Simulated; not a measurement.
# ZnHgO2: one candidate of a structure search, part 3 of 4

Aim: relax a trial structure of ZnHgO2 and see where it ends.

DFT PBE, scalar-relativistic, plane waves, PAW. The steps go on from the part before.

## Step 4: Final relaxation

The end of the coarse run is made exact in the group found at a tolerance of 0.06 Å and reduced to its primitive cell.

File input.yaml:

```yaml
crystal:
  lattice:
    - [3.3703355452, 0.0, 0.0]
    - [0.0, 3.3703355452, 0.0]
    - [0.0, 0.0, 4.5536065182]
  atoms:
    - { symbol: Zn, position: [0.0, 0.0, 0.0] }
    - { symbol: Hg, position: [0.5, 0.5, 0.5] }
    - { symbol: O, position: [0.0, 0.0, 0.5] }
    - { symbol: O, position: [0.5, 0.5, 0.0] }
basis:
  ecutwfc: 420
kpoints:
  mp_grid: { grid: [14, 14, 10] }
hamiltonian:
  xc: pbe
scf:
  occupations: { method: gaussian, width: 0.1 }
output:
  forces: true
  stress: true
  eigenvalues: true
relax:
  adjacent_minimum: "off"
  f_tol: 0.01
  max_steps: 80
  cell: { stress_tol: 0.05 }
```

The run is started by

```
$ dft run input.yaml --threads 1 --pin off --max-ram 2048MiB --backend cpu --events-out ev --progress --plain --runs-dir out
```

Output:

```text
Warning: RAYON_NUM_THREADS=1 ignored (pool sized by the plan → 1); use --threads N
Engine: dft, x86_64-unknown-linux-gnu
Pseudopotentials: kind: paw
Pseudopotential: Zn, paw, valence charge 12, recommended cutoff 420 eV (normal), Zn.paw
Pseudopotential: Hg, paw, valence charge 20, recommended cutoff 420 eV (normal), Hg.paw
Pseudopotential: O, paw, valence charge 6, recommended cutoff 420 eV (normal), O.paw
Functional definition: PBE
  parameter kappa = 0.804
  parameter beta = 0.06672455060314922
  exchange = pbe_x(kappa = kappa, mu = beta*pi^2/3)
  correlation = pbe_c(beta = beta)
Crystal: 4 atoms, lattice volume = 51.725 Å³
Basis set: ecut = 420 eV, 1023 PW (Γ), exchange–correlation on 48×48×64 points (8 copies of the dense FFT grid, shifted against one another)
Bands: 27, of which v1, the nominal top of the filled ones, is band 22 counted from 1 (21 counted from 0)
Symmetry: 16 space group operations
Space group: P4/mmm (ITA 123), of the structure as read, at distance tolerance 3.7e-5 Å
k-points: 216 of 1960
Non-local potential: Zn, projectors of the file, l = 0: 2, l = 1: 2, l = 2: 3, l = 3: 1
Non-local potential: Hg, projectors of the file, l = 0: 3, l = 1: 2, l = 2: 2, l = 3: 1
Non-local potential: O, projectors of the file, l = 0: 2, l = 1: 2, l = 2: 1
PAW form: soft (Blöchl's): semilocal exchange-correlation on the pseudo side does not see the compensation charge
PAW one-centre angular grid: Zn, 590 points (default); XC on 64 Gauss nodes
PAW one-centre angular grid: Hg, 590 points (default); XC on 64 Gauss nodes
PAW one-centre angular grid: O, 110 points (default); XC on 64 Gauss nodes
Initial density: superposition of atomic densities (neutral atoms: chi_scale 0, normalization atom), corrected by the library's trained network
Initial wavefunctions: pseudopotential atomic-orbital guess
Functional: x = pbe(κ = 0.804, μ = 0.2195149727645171), c = pbe(β = 0.06672455060314922)
SCF iter   1: F=—  HF=-18264.490302 eV  |F-HF|=—  |Δ(HF+E_count)|=         —  Δρ=2.83e-3  dr2=3.41e-3  ethr=1.77e-3  ⟨swp⟩=5.2  Hψ=22088  notcnv=0
preconditioner: auto → Kerker (q_TF=auto, 2.656 Å⁻¹)  [metal: Δε(μ)=0.025 eV  Ē_g=12.176 eV  σ=0.100 eV  W_gap=0.14  n_scr=18 (ndim 8)  ℏωp=31.0 eV  f_vac=0.000  D(μ)=0.76/eV (n_scr^D=2)]
SCF iter   2: F=—  HF=-18264.492118 eV  |F-HF|=—  |Δ(HF+E_count)|=   1.82e-3  Δρ=1.37e-3  dr2=1.11e-3  ethr=7.76e-6  ⟨swp⟩=2.4  Hψ=10920  notcnv=0  defer=2
SCF iter   3: F=—  HF=-18264.492088 eV  |F-HF|=—  |Δ(HF+E_count)|=   3.03e-5  Δρ=5.48e-4  dr2=1.72e-4  ethr=2.53e-6  ⟨swp⟩=2.3  Hψ=8018  notcnv=0  defer=2
SCF iter   4: F=—  HF=-18264.492034 eV  |F-HF|=—  |Δ(HF+E_count)|=   5.36e-5  Δρ=2.28e-4  dr2=5.34e-5  ethr=3.91e-7  ⟨swp⟩=2.0  Hψ=8342  notcnv=0  defer=2
SCF iter   5: F=—  HF=-18264.492009 eV  |F-HF|=—  |Δ(HF+E_count)|=   2.49e-5  Δρ=1.11e-4  dr2=1.15e-5  ethr=1.21e-7  ⟨swp⟩=2.1  Hψ=8609  notcnv=0  defer=2
SCF iter   6: F=—  HF=-18264.492006 eV  |F-HF|=—  |Δ(HF+E_count)|=   2.56e-6  Δρ=5.54e-5  dr2=2.11e-6  ethr=2.62e-8  ⟨swp⟩=2.2  Hψ=9144  notcnv=0  defer=2
SCF iter   7: F=—  HF=-18264.492006 eV  |F-HF|=—  |Δ(HF+E_count)|=   2.82e-7  Δρ=1.55e-5  dr2=2.79e-7  ethr=4.79e-9  ⟨swp⟩=2.6  Hψ=8347  notcnv=0  defer=2
SCF iter   8: F=-18264.492006 eV  HF=-18264.492006 eV  |F-HF|=5.79e-9  |Δ(HF+E_count)|=   7.67e-8  Δρ=4.19e-6  dr2=1.34e-8  ethr=2.27e-10  ⟨swp⟩=6.7  Hψ=23084  notcnv=0
SCF 1 converged in 8 iterations: F = -18264.492006 eV  dr2 = 1.34e-8
relax step   1: F+E_penalty+E_count = -18264.49200608 eV  Δ(F+E_penalty+E_count) = +0.000e0 eV  max|allowed force component| = 1.581e-29 eV/Å  Δτ_max = 0.0000 Å  P = -0.100 GPa  Ω = 51.725 Å³  (8 SCF iters, dr2 threshold 1.00e-7 eV, accepted)
Crystal: 4 atoms, lattice volume = 51.661 Å³
Initial density: handed on by an earlier stage of this run
Initial wavefunctions: those handed on with the density
iter 1 solved again at ethr=6.66e-8 eV; its pass at ethr=3.10e-3 eV (dr2=2.93e-5 eV) is discarded
SCF iter   1: F=—  HF=-18264.492439 eV  |F-HF|=—  |Δ(HF+E_count)|=         —  Δρ=2.14e-4  dr2=1.22e-5  ethr=6.66e-8  ⟨swp⟩=2.2  Hψ=26826  notcnv=0
preconditioner: auto → Kerker (q_TF=auto, 2.656 Å⁻¹)  [metal: Δε(μ)=0.011 eV  Ē_g=12.182 eV  σ=0.100 eV  W_gap=0.06  n_scr=18 (ndim 8)  ℏωp=31.0 eV  f_vac=0.000  D(μ)=0.76/eV (n_scr^D=2)]
SCF iter   2: F=—  HF=-18264.492421 eV  |F-HF|=—  |Δ(HF+E_count)|=   1.81e-5  Δρ=1.11e-4  dr2=4.42e-6  ethr=2.77e-8  ⟨swp⟩=2.1  Hψ=8480  notcnv=0
SCF iter   3: F=—  HF=-18264.492420 eV  |F-HF|=—  |Δ(HF+E_count)|=   1.03e-6  Δρ=3.89e-5  dr2=9.90e-7  ethr=1.00e-8  ⟨swp⟩=2.1  Hψ=8320  notcnv=0
SCF iter   4: F=—  HF=-18264.492420 eV  |F-HF|=—  |Δ(HF+E_count)|=   4.23e-7  Δρ=1.89e-5  dr2=2.58e-7  ethr=2.25e-9  ⟨swp⟩=2.0  Hψ=8717  notcnv=0
iter 5 did not close the SCF: its close was put off for the readings that it lacked (scf_convergence_deferred on its scf_iter line)
SCF iter   5: F=-18264.492420 eV  HF=-18264.492420 eV  |F-HF|=1.45e-8  |Δ(HF+E_count)|=   4.26e-8  Δρ=4.65e-6  dr2=2.34e-8  ethr=5.86e-10  ⟨swp⟩=2.5  Hψ=9886  notcnv=0
SCF iter   6: F=-18264.492420 eV  HF=-18264.492420 eV  |F-HF|=2.49e-9  |Δ(HF+E_count)|=   2.97e-9  Δρ=2.01e-6  dr2=4.47e-9  ethr=5.32e-11  ⟨swp⟩=1.6  Hψ=16291  notcnv=0
SCF 2 converged in 6 iterations: F = -18264.492420 eV  dr2 = 4.47e-9
relax step   2: F+E_penalty+E_count = -18264.49241994 eV  Δ(F+E_penalty+E_count) = -4.139e-4 eV  max|allowed force component| = 1.272e-29 eV/Å  Δτ_max = 0.0000 Å  P = +0.045 GPa  Ω = 51.661 Å³  energy of the carried Pulay correction = +2.098e-4 eV  (6 SCF iters, dr2 threshold 2.17e-7 eV, accepted)
Crystal: 4 atoms, lattice volume = 51.561 Å³
Basis set: ecut = 420 eV, 1039 PW (Γ), exchange–correlation on 48×48×64 points (8 copies of the dense FFT grid, shifted against one another)
iter 1 solved again at ethr=6.75e-7 eV; its pass at ethr=3.10e-3 eV (dr2=2.97e-4 eV) is discarded
SCF iter   1: F=—  HF=-18264.493445 eV  |F-HF|=—  |Δ(HF+E_count)|=         —  Δρ=1.05e-3  dr2=2.96e-4  ethr=6.75e-7  ⟨swp⟩=2.2  Hψ=30061  notcnv=0
preconditioner: auto → Kerker (q_TF=auto, 2.657 Å⁻¹)  [metal: Δε(μ)=0.009 eV  Ē_g=12.194 eV  σ=0.100 eV  W_gap=0.05  n_scr=18 (ndim 8)  ℏωp=31.0 eV  f_vac=0.000  D(μ)=0.78/eV (n_scr^D=2)]
SCF iter   2: F=—  HF=-18264.493381 eV  |F-HF|=—  |Δ(HF+E_count)|=   6.33e-5  Δρ=5.41e-4  dr2=1.11e-4  ethr=6.73e-7  ⟨swp⟩=1.0  Hψ=5832  notcnv=0
SCF iter   3: F=—  HF=-18264.493353 eV  |F-HF|=—  |Δ(HF+E_count)|=   2.89e-5  Δρ=1.27e-4  dr2=1.34e-5  ethr=2.52e-7  ⟨swp⟩=2.5  Hψ=9803  notcnv=0
SCF iter   4: F=—  HF=-18264.493349 eV  |F-HF|=—  |Δ(HF+E_count)|=   3.95e-6  Δρ=7.89e-5  dr2=5.51e-6  ethr=3.05e-8  ⟨swp⟩=2.0  Hψ=8616  notcnv=0
SCF iter   5: F=—  HF=-18264.493347 eV  |F-HF|=—  |Δ(HF+E_count)|=   1.50e-6  Δρ=2.31e-5  dr2=8.29e-7  ethr=1.25e-8  ⟨swp⟩=2.7  Hψ=8945  notcnv=0
SCF iter   6: F=-18264.493347 eV  HF=-18264.493347 eV  |F-HF|=5.14e-8  |Δ(HF+E_count)|=   2.27e-7  Δρ=7.56e-6  dr2=8.01e-8  ethr=9.09e-10  ⟨swp⟩=4.6  Hψ=21606  notcnv=0
SCF 3 converged in 6 iterations: F = -18264.493347 eV  dr2 = 8.01e-8
relax step   3: F+E_penalty+E_count = -18264.49334681 eV  Δ(F+E_penalty+E_count) = -9.269e-4 eV  max|allowed force component| = 1.277e-29 eV/Å  Δτ_max = 0.0000 Å  P = +0.204 GPa  Ω = 51.561 Å³  energy of the carried Pulay correction = +5.520e-4 eV  (6 SCF iters, dr2 threshold 4.00e-7 eV, accepted)
Crystal: 4 atoms, lattice volume = 51.617 Å³
iter 1 solved again at ethr=5.82e-7 eV; its pass at ethr=3.10e-3 eV (dr2=2.56e-4 eV) is discarded
SCF iter   1: F=—  HF=-18264.493371 eV  |F-HF|=—  |Δ(HF+E_count)|=         —  Δρ=6.34e-4  dr2=1.23e-4  ethr=5.82e-7  ⟨swp⟩=2.0  Hψ=27188  notcnv=0
preconditioner: auto → Kerker (q_TF=auto, 2.657 Å⁻¹)  [metal: Δε(μ)=0.019 eV  Ē_g=12.185 eV  σ=0.100 eV  W_gap=0.11  n_scr=18 (ndim 8)  ℏωp=31.0 eV  f_vac=0.000  D(μ)=0.79/eV (n_scr^D=2)]
SCF iter   2: F=—  HF=-18264.493345 eV  |F-HF|=—  |Δ(HF+E_count)|=   2.64e-5  Δρ=3.18e-4  dr2=4.35e-5  ethr=2.79e-7  ⟨swp⟩=1.0  Hψ=5832  notcnv=0
SCF iter   3: F=—  HF=-18264.493334 eV  |F-HF|=—  |Δ(HF+E_count)|=   1.13e-5  Δρ=5.92e-5  dr2=4.31e-6  ethr=9.88e-8  ⟨swp⟩=1.0  Hψ=5875  notcnv=0
SCF iter   4: F=—  HF=-18264.493333 eV  |F-HF|=—  |Δ(HF+E_count)|=   4.30e-7  Δρ=5.82e-5  dr2=1.92e-6  ethr=9.79e-9  ⟨swp⟩=2.0  Hψ=9096  notcnv=0
iter 5 did not close the SCF: its close was put off for the readings that it lacked (scf_convergence_deferred on its scf_iter line)
SCF iter   5: F=-18264.493332 eV  HF=-18264.493332 eV  |F-HF|=1.80e-7  |Δ(HF+E_count)|=   9.98e-7  Δρ=1.72e-5  dr2=2.92e-7  ethr=4.36e-9  ⟨swp⟩=2.0  Hψ=8811  notcnv=0
SCF iter   6: F=-18264.493332 eV  HF=-18264.493332 eV  |F-HF|=2.09e-8  |Δ(HF+E_count)|=   6.52e-8  Δρ=7.03e-6  dr2=3.93e-8  ethr=6.64e-10  ⟨swp⟩=2.8  Hψ=21497  notcnv=0
SCF 4 converged in 6 iterations: F = -18264.493332 eV  dr2 = 3.93e-8
relax step   4: F+E_penalty+E_count = -18264.49333204 eV  Δ(F+E_penalty+E_count) = +1.477e-5 eV  max|allowed force component| = 5.423e-31 eV/Å  Δτ_max = 0.0000 Å  P = +0.008 GPa  Ω = 51.617 Å³  energy of the carried Pulay correction = +3.858e-4 eV  (6 SCF iters, dr2 threshold 3.09e-7 eV, accepted)
Initial wavefunctions: pseudopotential atomic-orbital guess (no wavefunctions were taken with the density)
iter 1 solved again at ethr=9.66e-8 eV; its pass at ethr=3.10e-3 eV (dr2=4.25e-5 eV) is discarded
SCF iter   1: F=—  HF=-18264.492993 eV  |F-HF|=—  |Δ(HF+E_count)|=         —  Δρ=1.42e-4  dr2=4.68e-7  ethr=9.66e-8  ⟨swp⟩=3.0  Hψ=37038  notcnv=0
preconditioner: auto → Kerker (q_TF=auto, 2.657 Å⁻¹)  [metal: Δε(μ)=0.016 eV  Ē_g=12.185 eV  σ=0.100 eV  W_gap=0.09  n_scr=18 (ndim 8)  ℏωp=31.0 eV  f_vac=0.000  D(μ)=0.79/eV (n_scr^D=2)]
SCF iter   2: F=—  HF=-18264.493059 eV  |F-HF|=—  |Δ(HF+E_count)|=   6.65e-5  Δρ=7.31e-5  dr2=1.45e-7  ethr=1.06e-9  ⟨swp⟩=2.0  Hψ=10388  notcnv=0
SCF iter   3: F=—  HF=-18264.493076 eV  |F-HF|=—  |Δ(HF+E_count)|=   1.73e-5  Δρ=4.20e-6  dr2=1.08e-8  ethr=3.29e-10  ⟨swp⟩=2.0  Hψ=9671  notcnv=0
SCF iter   4: F=—  HF=-18264.493076 eV  |F-HF|=—  |Δ(HF+E_count)|=   7.59e-9  Δρ=2.81e-6  dr2=5.06e-9  ethr=2.46e-11  ⟨swp⟩=2.0  Hψ=8741  notcnv=0
SCF iter   5: F=—  HF=-18264.493076 eV  |F-HF|=—  |Δ(HF+E_count)|=   2.07e-9  Δρ=1.31e-6  dr2=2.59e-9  ethr=1.15e-11  ⟨swp⟩=2.0  Hψ=7739  notcnv=0
SCF iter   6: F=—  HF=-18264.493076 eV  |F-HF|=—  |Δ(HF+E_count)|=  8.73e-11  Δρ=5.80e-7  dr2=4.82e-10  ethr=5.88e-12  ⟨swp⟩=2.0  Hψ=9227  notcnv=0
SCF iter   7: F=-18264.493076 eV  HF=-18264.493076 eV  |F-HF|=0.00e0  |Δ(HF+E_count)|=  6.18e-11  Δρ=2.85e-7  dr2=3.73e-11  ethr=1.00e-12  ⟨swp⟩=2.6  Hψ=22316  notcnv=0
SCF 5 converged in 7 iterations: F = -18264.493076 eV  dr2 = 3.73e-11
relax step   5: F+E_penalty+E_count = -18264.49307648 eV  Δ(F+E_penalty+E_count) = +2.556e-4 eV  max|allowed force component| = 3.562e-29 eV/Å  Δτ_max = 0.0000 Å  P = -0.001 GPa  Ω = 51.617 Å³  stress off target by 6.88e-2 GPa  SCF on the basis re-selected at this cell (its energy is not comparable with the rows above)  (7 SCF iters)
basis re-selected at this cell: Δ(F+E_penalty+E_count) = +2.556e-4 eV, ΔP = -0.010 GPa vs the last step (what re-selecting the basis moved, of the pressure what is left beyond the Pulay correction that the steps carried, after the strain that the cell walked since its last selection, with what the two solves' SCF thresholds leave and, on support functions, any second-order correction that the steps lacked; it is no measure of the basis error at this ecutwfc). This SCF's stress stands 6.88e-2 GPa from its target on what of the cell is left free (relax.cell.stress_tol is 5.00e-2 GPa) and its largest allowed force component is 3.56e-29 eV/Å (relax.f_tol is 1.00e-2 eV/Å): not within both, so this SCF does not close the relaxation
Crystal: 4 atoms, lattice volume = 51.599 Å³
iter 1 solved again at ethr=2.23e-7 eV; its pass at ethr=3.10e-3 eV (dr2=9.81e-5 eV) is discarded
SCF iter   1: F=—  HF=-18264.493181 eV  |F-HF|=—  |Δ(HF+E_count)|=         —  Δρ=3.93e-4  dr2=4.56e-5  ethr=2.23e-7  ⟨swp⟩=2.0  Hψ=26707  notcnv=0
preconditioner: auto → Kerker (q_TF=auto, 2.657 Å⁻¹)  [metal: Δε(μ)=0.025 eV  Ē_g=12.188 eV  σ=0.100 eV  W_gap=0.14  n_scr=18 (ndim 8)  ℏωp=31.0 eV  f_vac=0.000  D(μ)=0.80/eV (n_scr^D=2)]
SCF iter   2: F=—  HF=-18264.493180 eV  |F-HF|=—  |Δ(HF+E_count)|=   1.19e-6  Δρ=2.00e-4  dr2=1.67e-5  ethr=1.04e-7  ⟨swp⟩=1.0  Hψ=5832  notcnv=0
SCF iter   3: F=—  HF=-18264.493173 eV  |F-HF|=—  |Δ(HF+E_count)|=   7.24e-6  Δρ=3.93e-5  dr2=1.64e-6  ethr=3.78e-8  ⟨swp⟩=1.1  Hψ=6085  notcnv=0
SCF iter   4: F=—  HF=-18264.493174 eV  |F-HF|=—  |Δ(HF+E_count)|=   1.63e-6  Δρ=3.59e-5  dr2=6.90e-7  ethr=3.73e-9  ⟨swp⟩=2.0  Hψ=8862  notcnv=0
SCF iter   5: F=—  HF=-18264.493174 eV  |F-HF|=—  |Δ(HF+E_count)|=   3.52e-7  Δρ=9.04e-6  dr2=8.66e-8  ethr=1.57e-9  ⟨swp⟩=2.0  Hψ=8671  notcnv=0
SCF iter   6: F=—  HF=-18264.493174 eV  |F-HF|=—  |Δ(HF+E_count)|=   1.63e-8  Δρ=4.04e-6  dr2=1.59e-8  ethr=1.97e-10  ⟨swp⟩=2.1  Hψ=9641  notcnv=0
SCF iter   7: F=-18264.493174 eV  HF=-18264.493174 eV  |F-HF|=3.06e-10  |Δ(HF+E_count)|=   4.42e-9  Δρ=9.87e-7  dr2=7.58e-10  ethr=2.69e-11  ⟨swp⟩=4.0  Hψ=19260  notcnv=0
SCF 6 converged in 7 iterations: F = -18264.493174 eV  dr2 = 7.58e-10
relax step   6: F+E_penalty+E_count = -18264.49317386 eV  Δ(F+E_penalty+E_count) = -9.738e-5 eV  max|allowed force component| = 6.976e-30 eV/Å  Δτ_max = 0.0000 Å  P = +0.021 GPa  Ω = 51.599 Å³  energy of the carried Pulay correction = +6.541e-5 eV  (7 SCF iters, dr2 threshold 1.18e-8 eV, accepted)
iter 1 solved again at ethr=9.59e-8 eV; its pass at ethr=3.10e-3 eV (dr2=4.22e-5 eV) is discarded
SCF iter   1: F=—  HF=-18264.493116 eV  |F-HF|=—  |Δ(HF+E_count)|=         —  Δρ=1.43e-5  dr2=2.34e-8  ethr=9.59e-8  ⟨swp⟩=3.1  Hψ=37112  notcnv=0
preconditioner: auto → Kerker (q_TF=auto, 2.657 Å⁻¹)  [metal: Δε(μ)=0.023 eV  Ē_g=12.188 eV  σ=0.100 eV  W_gap=0.13  n_scr=18 (ndim 8)  ℏωp=31.0 eV  f_vac=0.000  D(μ)=0.80/eV (n_scr^D=2)]
SCF iter   2: F=—  HF=-18264.493114 eV  |F-HF|=—  |Δ(HF+E_count)|=   2.36e-6  Δρ=7.50e-6  dr2=4.81e-9  ethr=5.32e-11  ⟨swp⟩=3.1  Hψ=12559  notcnv=0
SCF iter   3: F=—  HF=-18264.493114 eV  |F-HF|=—  |Δ(HF+E_count)|=   1.11e-8  Δρ=3.92e-6  dr2=1.50e-9  ethr=1.09e-11  ⟨swp⟩=2.6  Hψ=9866  notcnv=0
SCF iter   4: F=—  HF=-18264.493114 eV  |F-HF|=—  |Δ(HF+E_count)|=   4.47e-9  Δρ=1.05e-6  dr2=3.48e-10  ethr=3.40e-12  ⟨swp⟩=2.0  Hψ=9681  notcnv=0
SCF iter   5: F=—  HF=-18264.493114 eV  |F-HF|=—  |Δ(HF+E_count)|=  1.09e-10  Δρ=2.91e-7  dr2=7.48e-11  ethr=1.00e-12  ⟨swp⟩=2.0  Hψ=8712  notcnv=0
SCF iter   6: F=-18264.493114 eV  HF=-18264.493114 eV  |F-HF|=2.18e-11  |Δ(HF+E_count)|=  7.28e-12  Δρ=8.31e-8  dr2=1.16e-11  ethr=1.00e-12  ⟨swp⟩=4.0  Hψ=18870  notcnv=0
SCF 7 converged in 6 iterations: F = -18264.493114 eV  dr2 = 1.16e-11
relax step   7: F+E_penalty+E_count = -18264.49311359 eV  Δ(F+E_penalty+E_count) = +6.027e-5 eV  max|allowed force component| = 1.499e-29 eV/Å  Δτ_max = 0.0000 Å  P = +0.019 GPa  Ω = 51.599 Å³  stress off target by 3.40e-2 GPa  SCF on the basis re-selected at this cell (its energy is not comparable with the rows above)  (6 SCF iters)
basis re-selected at this cell: Δ(F+E_penalty+E_count) = +6.027e-5 eV, ΔP = -0.001 GPa vs the last step (what re-selecting the basis moved, of the pressure what is left beyond the Pulay correction that the steps carried, after the strain that the cell walked since its last selection, with what the two solves' SCF thresholds leave and, on support functions, any second-order correction that the steps lacked; it is no measure of the basis error at this ecutwfc). This SCF's stress stands 3.40e-2 GPa from its target on what of the cell is left free (relax.cell.stress_tol is 5.00e-2 GPa) and its largest allowed force component is 1.50e-29 eV/Å (relax.f_tol is 1.00e-2 eV/Å): within both
SCF converged after 6 iterations
Free energy (F): -18264.493114 eV
Harris-Foulkes:  -18264.493114 eV  (|F-HF|=2.18e-11)
Internal energy: -18264.489105 eV  (E = F + TS)
E sigma→0 (E₀):  -18264.491109 eV
Entropy (-TS):   -0.004008 eV (-1.002 meV/atom)
Fermi energy:    11.547157 eV
--- Per-component energies (eV) ---
  E_band       = -320.970360
  E_kinetic    = 1078.833806
  E_local      = -4575.801360  (includes V_loc(G=0)·N_el)
  E_nonlocal   = 792.466329
  E_hartree    = 1900.110967
  E_xc         = -501.282236
  E_vxc        = -497.652254  (∫ρ·V_xc dr)
  E_paw        = -12094.210791  (= ΣΔE_a)
  E_vpaw       = -919.044196  (= ΣTr[D̂ρ^β])
  E_aug_tail   = 0.005349  (compensation charges beyond the density's cutoff)
  E_ewald      = -4864.611170
  E_smearing   = -0.004008  (= −TS)
  E_closure    = 0.000000  (closes the sum)
  Σ components = -18264.493114   (vs F -18264.493114, Δ=0.00e0)
--- Forces (eV/Å), atoms counted from 1 ---
  atom   1  Zn     0.00000000    -0.00000000     0.00000000
  atom   2  Hg     0.00000000    -0.00000000     0.00000000
  atom   3  O      0.00000000     0.00000000     0.00000000
  atom   4  O     -0.00000000    -0.00000000     0.00000000
  max |Σ_I F_I| component: 1.58e-29 eV/Å
--- Stress (GPa, compression-positive) ---
        0.012194       0.000000       0.000000
        0.000000       0.012194       0.000000
        0.000000       0.000000       0.033987
  P = ⅓ Tr σ = 0.0195 GPa (0.195 kbar)
--- Band table (eV; the first three rows and the last of 216) ---
  k-point 0: bands = ["-101.9393", "-50.4807", "-50.4514", "-50.4514", "-6.8351", "-6.0522", "4.9498", "5.2690", "5.2690", "5.3772", "5.3793", "5.4455", "6.1954", "6.1954", "6.2650", "6.2954", "6.5877", "8.2387", "8.2387", "9.1257", "9.2850", "9.2850", "9.4312", "12.9299", "19.2479", "21.6333", "22.9627"]
  k-point 1: bands = ["-101.9393", "-50.4807", "-50.4514", "-50.4514", "-6.8088", "-6.0610", "4.9601", "5.2706", "5.2706", "5.3690", "5.3788", "5.3812", "5.8293", "6.1500", "6.1500", "6.2633", "6.9543", "8.3006", "8.3006", "8.5633", "9.2895", "9.2895", "10.2145", "13.0788", "19.2142", "21.6225", "22.9549"]
  k-point 2: bands = ["-101.9393", "-50.4808", "-50.4514", "-50.4514", "-6.7344", "-6.0891", "4.9900", "5.1588", "5.2761", "5.2761", "5.2980", "5.3391", "5.3828", "6.0389", "6.0389", "6.2589", "7.2481", "8.1660", "8.4549", "8.4549", "9.2998", "9.2998", "11.2386", "13.4781", "19.1553", "21.5935", "22.9394"]
  k-point 215: bands = ["-101.9389", "-50.4793", "-50.4618", "-50.4618", "-6.0802", "-5.8758", "4.5493", "4.9456", "5.0114", "5.0114", "5.0886", "5.0886", "5.4964", "5.5435", "6.6821", "6.7949", "7.5584", "7.5584", "8.0887", "8.2831", "8.2831", "9.2301", "15.1989", "15.6338", "19.2790", "19.2790", "19.4242"]
--- Relaxed structure (5 steps of the walk, 5 accepted, 2 SCFs on fresh bases) ---
  F+E_penalty+E_count = -18264.49311359 eV   max|allowed force component| = 1.499e-29 eV/Å   (the final SCF, on the basis selected at the relaxed cell)
  cell:  # Å, volume = 51.5987 Å³
    - [3.348472441023893, 8.710632744456002e-35, 0.0]
    - [8.710632744456002e-35, 3.348472441023893, 0.0]
    - [0.0, 0.0, 4.601986052744]
  atoms:
    - { symbol: Zn, position: [-8.492711499686647e-37, -1.3340706975893808e-37, 0.0] }
    - { symbol: Hg, position: [0.5, 0.5, 0.5] }
    - { symbol: O, position: [-3.819104349961757e-37, 2.1188181667596047e-37, 0.5] }
    - { symbol: O, position: [0.5, 0.5, 0.0] }
```

It took 95 s on 1 thread of Intel Xeon Platinum 8375C at 2.90GHz (Ice Lake), shared host; peak memory 0.59 GiB.

The steps of the relaxation:

```
step  E - E(step 1) (eV/cell)  largest force component (eV/Å)  pressure (GPa)  volume (Å³)
   1                   0.0000                          0.0000           -0.10        51.73
   2                  -0.0004                          0.0000            0.05        51.66
   3                  -0.0013                          0.0000            0.20        51.56
   4                  -0.0013                          0.0000            0.01        51.62
   5                  -0.0011                          0.0000            0.00        51.62
   6                  -0.0012                          0.0000            0.02        51.60
   7                  -0.0011                          0.0000            0.02        51.60
```

Step 1 is the start. Steps 5, 7 each repeat the geometry before them on a plane-wave basis chosen anew, so the energy can jump there without any move.

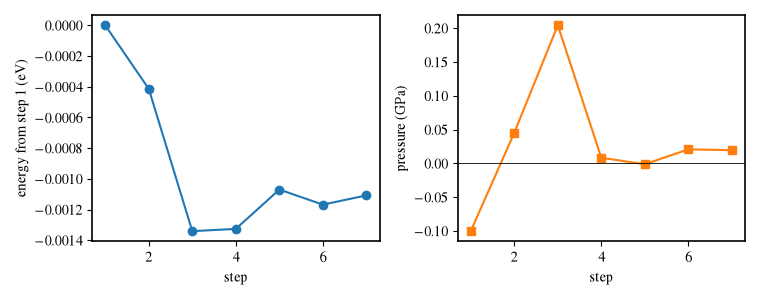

Energy and pressure along the relaxation.

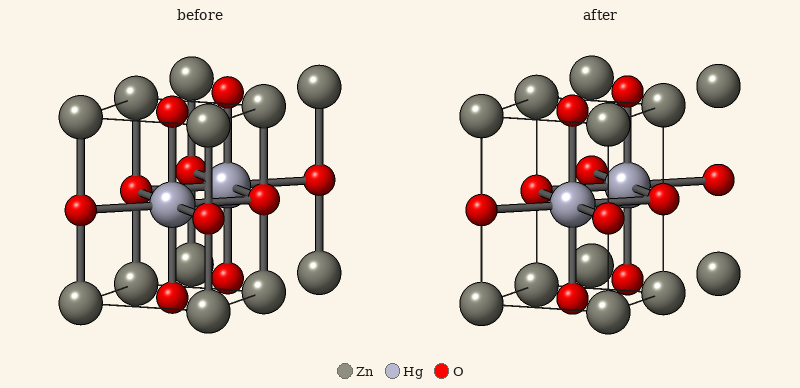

The structure before (left) and after (right) the relaxation, drawn at the same scale. The change is too small to see at this scale.

|  | before | after | change |
| --- | --- | --- | --- |
| a (Å) | 3.370 | 3.348 | -0.6 % |
| b (Å) | 3.370 | 3.348 | -0.6 % |
| c (Å) | 4.554 | 4.602 | +1.1 % |
| volume (Å³/atom) | 12.93 | 12.90 | -0.2 % |
| shortest distance (Å) | 2.277 | 2.301 | +1.1 % |
| space group (0.01 Å) | P4/mmm | P4/mmm | same |

The run keeps the 16 symmetry operations of the start, so it could not have lowered the symmetry.

(Part 3 of 4 ends here.)
